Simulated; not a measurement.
# A failed many-body run on SnS (Pnma)

Aim: the G0W0 gap of SnS (Pnma). The first input has a fault.

Method: G0W0 on PBE, plane waves, PAW.

### Step 1. Starting point

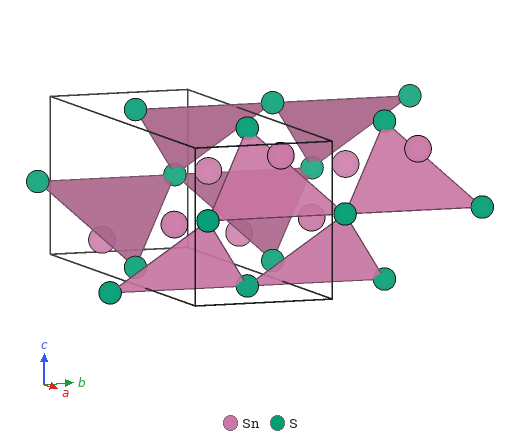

The starting structure, seen slightly off an axis (tin pink, sulfur teal). 1×2×1 cells are drawn. Some periodic images of atoms are drawn too.

The cell and positions come from the Crystallography Open Database and are kept as given unless a step says otherwise. The default PAW set here is soft_2. Its files were made with PBE.

### Step 2. First try

File input.yaml:

```yaml
crystal:
  lattice:
    - [11.2, 0.0, 0.0]
    - [0.0, 3.987, 0.0]
    - [0.0, 0.0, 4.334]
  atoms:
    - { symbol: Sn, position: [0.1194, 0.25, 0.1198] }
    - { symbol: Sn, position: [0.3806, 0.75, 0.6198] }
    - { symbol: Sn, position: [0.6194, 0.25, 0.3802] }
    - { symbol: Sn, position: [0.8806, 0.75, 0.8802] }
    - { symbol: S, position: [0.8508, 0.25, 0.4793] }
    - { symbol: S, position: [0.6492, 0.75, 0.9793] }
    - { symbol: S, position: [0.3508, 0.25, 0.0207] }
    - { symbol: S, position: [0.1492, 0.75, 0.5207] }
kpoints:
  mp_grid: { grid: [2, 4, 4] }
hamiltonian:
  xc: pbe
scf:
  occupations: { method: fixed }
gw:
  n_empty_bands: 204
  ecut_chi: 60
  qp_bands: [v2, c2]
  qp_kpoints: band_edges
  screening: { model: contour_deformation }
  static_remainder: true
```

Run with:

```bash
dft run input.yaml --threads 2 --pin off --max-ram 92160MiB --backend cuda --events-out ev --progress --plain --runs-dir out --devices 1 --max-vram 13GiB  # rebuilt from the run's record
```

Numbers of over 12 decimals in the logs are rounded to 6 here.

Output:

```text
Error: gw.static_remainder: true with hamiltonian.pseudopotentials.kind: paw|paw_fr|all_electron — the remainder's closure is formed of plane waves alone, without the terms of the atoms; leave out gw.static_remainder, or use kind: nc
```

Wall time 0.06 s (2 threads of AMD EPYC 7R13 (Zen 3), shared host); peak memory 0.043 GiB.

**Diagnosis.**

The input was rejected at the start.

The program's message: “Error: gw.static_remainder: true with hamiltonian.pseudopotentials.kind: paw|paw_fr|all_electron — the remainder's closure is formed of plane waves alone, without the terms of the atoms; leave out gw. …”

The fault: static remainder on PAW. The remainder's closure is built from plane waves alone and lacks the terms inside the atoms.

### Step 3. A better input

G0W0 replaces the xc potential by the self-energy, built once from these orbitals. Only a window of levels is corrected, while the sums run over the empty bands that the input names.

Edit input.yaml of step 2 so:

```diff
@@ -21,4 +21,4 @@
 gw:
-  n_empty_bands: 204
-  ecut_chi: 60
+  n_empty_bands: 174
+  ecut_chi: 54
   qp_bands: [v2, c2]
@@ -26,2 +26 @@
   screening: { model: contour_deformation }
-  static_remainder: true
```

Output:

```text
GPUs: using 1 of 1 available (devices: 1).
[...]
device memory: the entry about to start is reckoned to put 1.9 GiB on a device that reports 55.7 GiB free (of which the cap on the GPU budget leaves the run 13.0 GiB)
GPU FFT provider: cuFFT
GPU libraries: cuBLAS 13.8.2, cuFFT 12.4.0, cuSOLVER 12.3.4
Crystal: 8 atoms, lattice volume = 193.532 Å³
Basis set: ecut = 420 eV, 3783 PW (Γ)
Bands: 48, of which v1, the nominal top of the filled ones, is band 40 counted from 1 (39 counted from 0)
Symmetry: 8 space group operations
[...]
k-points: 18 of 32
[...]
GPU buffer pool allocated for 60750 grid points (all kernels)
GPU transforms: local potential and band sums: pruned to the plane-wave sphere, on 75×27×30
[...]
SCF iter   1: F=—  HF=-27708.697787 eV  |F-HF|=—  |Δ(HF+E_count)|=         —  Δρ=1.55e-3  dr2=6.80e-3  ethr=1.77e-3  ⟨swp⟩=4.7  Hψ=2938  notcnv=0  defer=99
[...]
0    39      7.4820   -16.8428     2.0692   -14.7604  0.7408     7.4687     7.4687  root
     0    40      7.7446   -16.7957     1.7872   -15.0590  0.7455     7.7950     7.7951  root
     0    41      9.2216    -8.2328    -3.1590   -11.7273  0.7797     9.5587     9.5571  root
     0    42     11.2101    -6.8479    -3.8712   -11.0023  0.7669    11.4950    11.4932  root
     1    39      7.7107   -16.3673     1.5518   -14.8733  0.7494     7.7683     7.7684  root
     1    40      8.0019   -16.5083     1.3037   -15.3126  0.7541     8.1098     8.1100  root
     1    41      9.6840    -8.4111    -3.3222   -12.1286  0.7757    10.0819    10.0793  root
     1    42      9.7823    -8.7101    -3.2569   -12.3099  0.7765    10.1270    10.1252  root
[...]
15    39      7.1934   -15.4274     1.4777   -13.9044  0.7518     7.1482     7.1482  root
    15    40      7.1934   -15.4274     1.4777   -13.9044  0.7518     7.1482     7.1482  root
    15    41      9.9287    -9.4222    -3.2108   -13.0351  0.7701    10.3336    10.3308  root
    15    42      9.9287    -9.4222    -3.2108   -13.0351  0.7701    10.3336    10.3308  root
[key lines of the parts left out:]
SCF converged after 6 iterations
Free energy (F): -27708.694846 eV
Fermi energy:    8.232163 eV
```

Elapsed: 20 s, on 1 × NVIDIA H100 80GB HBM3 (shared by 6 runs) with 2 threads; peak memory 1.5 GiB; 25 s of CPU time.

Reading the cycles: dr2 is the Hartree energy of the density residual (eV), the measure of convergence; HF is the Harris–Foulkes estimate of the energy, which meets the free energy F at convergence.

Numbers from this step:

```yaml
bands_summed: 214
rpa_eps_infinity_on_this_mesh_eigenvalues: 12.59, 13.24, 17.46
plane_waves_in_the_screening_matrix: 189
q_points_in_the_mesh: 32
g0w0_gap_on_the_mesh: 1.163 eV
k_of_the_valence_top: -0.5, 0, -0.5
k_of_the_conduction_bottom: 0, 0, 0
starting_gap_on_the_mesh: 0.9894 eV
z_at_the_valence_top: 0.7622
z_at_the_conduction_bottom: 0.7797
least_direct_g0w0_gap_on_the_computed_points: 1.597 eV
```

The gap on the mesh goes from 0.99 eV to 1.16 eV, a correction of +0.17 eV. Between the two edge states, bare exchange in place of the xc potential would open the gap by 4.16 eV, and correlation takes back 3.99 eV.

### Step 4. Results

* first try: refused after 0.06 s
* better run: G0W0 gap on the mesh 1.16 eV (2×4×4 mesh, 174 empty bands, screening to 54 eV)

**Reading.** The second run differs in: empty bands, screening cutoff (eV) and static remainder. Bands and cutoff are finite, so the gap is not at the basis limit. The miss can reach some tenths of an eV and take either sign; the mesh is an error of its own. The 2×4×4 mesh is coarse for this cell (its supercell is 16 Å along the shortest edge). The RPA ε∞ on it, from the PBE start, is 12.59, 13.24 and 17.46; such meshes misread the long-range screening, most where the gap is narrow. The many-body steps are scalar-relativistic: spin-orbit coupling is not in them.

[Paths, hosts, dates, memory and timing lines, banners, echoed tables and standing remarks are left out of the program output.]

[Logs are printed without paths, hosts, clocks, repeated set-up lines and the standing remarks that a program may print on its own settings, such as how far it seeks lower states.]

[Runs of the session that timed out or met a known fault of the program may be left out.]

[Cells called generated may have been cut or substituted from an entry of the Crystallography Open Database or the Materials Project.]

[Hosts, paths, dates, database ids (printed as entryN), source tags and the programs' standing remarks are cut or masked in the printed files.]
